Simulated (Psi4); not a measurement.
# HF (hydrogen fluoride): KMLYP/def2-SVPD (density fitting)

What is the electrostatic solvation energy at fixed shape (IEF-PCM, acetone) of HF (hydrogen fluoride) at KMLYP/def2-SVPD (density fitting)? 

The calculation is run with Psi4 1.11.

2 further runs of the same task are left out: 2 that didn't finish.

**Experimental background.**

NIST CCCBDB quotes, for the gas: dipole moment 1.82 D.

How close the calculation comes is told below.

## Step 1: The molecule

HF has 2 atoms, charge 0, and is taken as a singlet. As SMILES, `F`. The coordinates come from a PBE0-D4/def2-TZVP (4 decimals) relaxation.

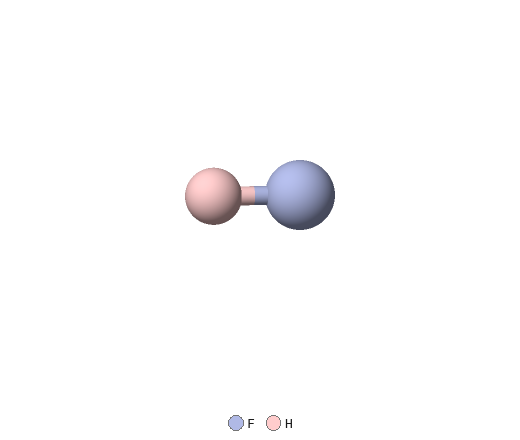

Viewed from a chosen angle; fluorine light blue, hydrogen pink.

## Step 2: The energy at KMLYP/def2-SVPD (density fitting)

fh.sdf

```

     RDKit          3D

  2  1  0  0  0  0  0  0  0  0999 V2000
   -0.3900    0.1446   -0.1964 F   0  0  0  0  0  0  0  0  0  0  0  0
    0.3900   -0.1446    0.1964 H   0  0  0  0  0  0  0  0  0  0  0  0
  2  1  1  0
M  END
$$$$
```

run.py

```python
import numpy as np
from ase.calculators.psi4 import Psi4
from ase.io import read

atoms = read('fh.sdf')
calc = Psi4(atoms=atoms, method='kmlyp', basis='def2-SVPD', memory='1600MB', num_threads=1, charge=0, multiplicity=1, label='psi4-calc')
calc.psi4.set_options({'scf_type': 'disk_df'})
atoms.calc = calc

print(f'energy: {atoms.get_potential_energy():.6f} eV')
```

On the command line:

```sh
$ python run.py
```

psi4-calc.dat, shortened:

```text
[...]
  Running in c1 symmetry.
[...]
  Nuclear repulsion =    5.176952311050555
[...]
  Multiplicity = 1
[...]
  Nalpha       = 5
  Nbeta        = 5
[...]
    Number of basis functions: 31
[...]
   @DF-RKS iter   1:  -100.14976055214285   -2.65521e-01   1.15914e-02 ADIIS/DIIS
[...]
   @DF-RKS iter   7:  -100.19498098064224   -1.19027e-09   6.98972e-08 DIIS
[...]
    Orbital Energies [Eh]
    ---------------------
    Doubly Occupied:
       1A    -25.355319     2A     -1.386349     3A     -0.681368
       4A     -0.554210     5A     -0.554210
[...]
  @DF-RKS Final Energy:  -100.19498098064224
   => Energetics <=
    Nuclear Repulsion Energy =              5.1769523110505551
    One-Electron Energy =                -150.3144097635602634
    Two-Electron Energy =                  49.7935704656888163
    DFT Exchange-Correlation Energy =      -4.8510939938213413
    Empirical Dispersion Energy =           0.0000000000000000
    VV10 Nonlocal Energy =                  0.0000000000000000
    Total Energy =                       -100.1949809806422422
[...]
 Multipole Moments:
 ------------------------------------------------------------------------------------
     Multipole            Electronic (a.u.)      Nuclear  (a.u.)        Total (a.u.)
 ------------------------------------------------------------------------------------
 L = 1.  Multiply by 2.5417464519 to convert [e a0] to [Debye]
 Dipole X            :         -0.0879133            0.7314574            0.6435441
 Dipole Y            :          0.0325956           -0.2712019           -0.2386063
 Dipole Z            :         -0.0442723            0.3683545            0.3240822
 Magnitude           :                                                    0.7590199
[...]
```

On the terminal:

```text
energy: -2726.444305 eV
```

Run time: 2.9 s. Hardware: 1 thread of AMD EPYC 7R43 (Zen 3), shared host; peak memory 0.24 GiB.

## Step 3: A single-point energy at KMLYP/def2-SVPD (density fitting, IEF-PCM acetone)

input.inp

```
memory 1.6 GB

molecule mol {
  0 1
  F     -0.390000     0.144600    -0.196400
  H      0.390000    -0.144600     0.196400
  symmetry c1
  no_reorient
  no_com
}

set {
  basis def2-SVPD
  scf_type disk_df
  pcm true
}

pcm = {
  Units = Angstrom
  Medium {
    SolverType = IEFPCM
    Solvent = Acetone
  }
  Cavity {
    Type = GePol
    RadiiSet = Bondi
    Scaling = True
    Area = 0.5
    Mode = Implicit
  }
}

energy('kmlyp')
print_variables()
```

On the command line:

```sh
$ psi4 input.inp input.out -n 1
```

input.out, shortened:

```text
[...]
  Running in c1 symmetry.
[...]
  Nuclear repulsion =    5.176952311050555
[...]
  Multiplicity = 1
[...]
  Nalpha       = 5
  Nbeta        = 5
[...]
    Number of basis functions: 31
[...]
   @DF-RKS iter   1:  -100.16094456569115   -2.76595e-01   1.12694e-02 ADIIS/DIIS
[...]
   @DF-RKS iter   6:  -100.20207111035053   -4.76268e-08   8.94586e-07 DIIS
[...]
    Orbital Energies [Eh]
    ---------------------
    Doubly Occupied:
       1A    -25.354875     2A     -1.386256     3A     -0.682330
       4A     -0.556340     5A     -0.556340
[...]
  @DF-RKS Final Energy:  -100.20207111035053
   => Energetics <=
    Nuclear Repulsion Energy =              5.1769523110505551
    One-Electron Energy =                -150.3514512596998429
    Two-Electron Energy =                  49.8326894479987104
    DFT Exchange-Correlation Energy =      -4.8524571479701031
    Empirical Dispersion Energy =           0.0000000000000000
    VV10 Nonlocal Energy =                  0.0000000000000000
    PCM Polarization Energy =              -0.0078044617298358
    Total Energy =                       -100.2020711103505164
[...]
 Multipole Moments:
 ------------------------------------------------------------------------------------
     Multipole            Electronic (a.u.)      Nuclear  (a.u.)        Total (a.u.)
 ------------------------------------------------------------------------------------
 L = 1.  Multiply by 2.5417464519 to convert [e a0] to [Debye]
 Dipole X            :          6.6161533           -5.8959455            0.7202078
 Dipole Y            :         -2.4530661            2.1860352           -0.2670309
 Dipole Z            :          3.3318270           -2.9691377            0.3626893
 Magnitude           :                                                    0.8494400
[...]
```

Wall time 2.9 s (1 thread of AMD EPYC 7R43 (Zen 3), shared host); peak memory 0.23 GiB.

## Step 4: Summary of results

Level: KMLYP/def2-SVPD (density fitting).

| quantity | value |
| --- | --- |
| gas phase: total energy | -100.19498 Eh |
| gas phase: dipole moment | 1.93 D |
| gas phase: HOMO energy | -15.08 eV |
| gas phase: LUMO energy | 1.04 eV |
| gas phase: HOMO–LUMO gap | 16.12 eV |
| IEF-PCM, acetone: total energy | -100.20207 Eh |
| IEF-PCM, acetone: dipole moment | 2.16 D |
| IEF-PCM, acetone: HOMO energy | -15.14 eV |
| IEF-PCM, acetone: LUMO energy | 1.71 eV |
| IEF-PCM, acetone: HOMO–LUMO gap | 16.85 eV |
| IEF-PCM, acetone: solvent term in the energy | -20.5 kJ/mol |
| energy change from gas to solvent at fixed shape | -0.193 eV |

In words: The solvent model (IEF-PCM, acetone) lowers the energy by 0.19 eV (−18.6 kJ/mol) at the same shape. It holds the electrostatic part alone, without cavity or dispersion terms. At KMLYP/def2-SVPD: The measured dipole moment is 1.82 D (NIST CCCBDB); the computed value is 0.11 D (6 %) too high.
